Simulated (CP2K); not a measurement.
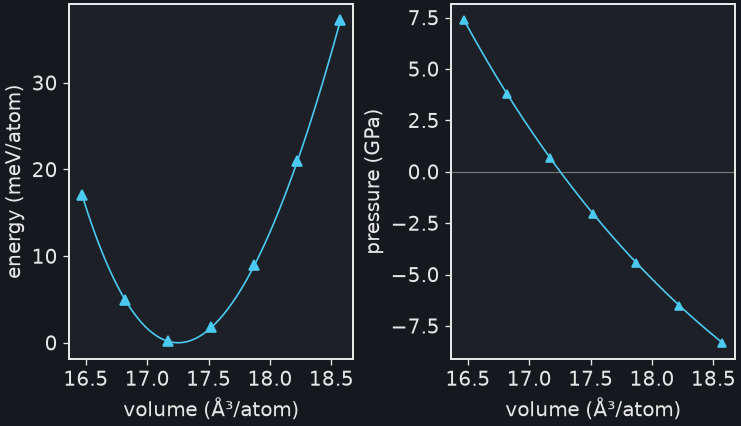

The picture above shows the energy and pressure against volume for AgAu, space group P-6m2 (No. 187).

Cell as given: a = 2.935 Å, b = 2.935 Å, c = 4.697 Å, α = 90.00°, β = 90.00°, γ = 120.00°; 2 atoms.

Calculation (CP2K 2026.2): DFT in Gaussian orbitals with a plane-wave density, no spin polarisation; energies at scaled volumes of the given cell, shape and fractions fixed, counted from the fit's minimum, third-order Birch-Murnaghan fit. Level: PBEsol.

```json
{"setting": "k mesh", "value": "10×10×6"}
{"setting": "occupations", "value": "Fermi–Dirac"}
{"setting": "smearing width", "value": "0.05 eV"}
{"setting": "potentials", "value": "GTH PBE with UZH TZVP basis"}
{"setting": "density cutoff", "value": "6803 eV"}
{"setting": "program settings", "value": "ngrids 4, basis sets Au TZVP-MOLOPT-PBE-GTH-q11, basis sets Ag TZVP-MOLOPT-PBE-GTH-q11, cutoff ry 500 Ry, rel cutoff ry 60 Ry"}
```

Q: Give the fitted equation-of-state parameters.

A: A third-order Birch–Murnaghan fit gives V0 = 17.25 Å³/atom, B0 = 139 GPa and B′ = 5.7.

Q: How does the pressure vary with volume?

A: It falls from 7.36 GPa at volume 16.47 Å³/atom to −8.32 GPa at 18.57 Å³/atom, and changes sign near 17.26 Å³/atom.

Keep in mind: spin-orbit coupling left out, heavy elements; shape and atomic fractions are frozen while scaling, which makes layered, chain and framework solids too stiff.

Run time: the PBEsol equation of state behind this (2 atoms in its input) took 22 min on one thread of AMD EPYC 7R43 (Zen 3). The host was shared with other jobs, which can slow a run.
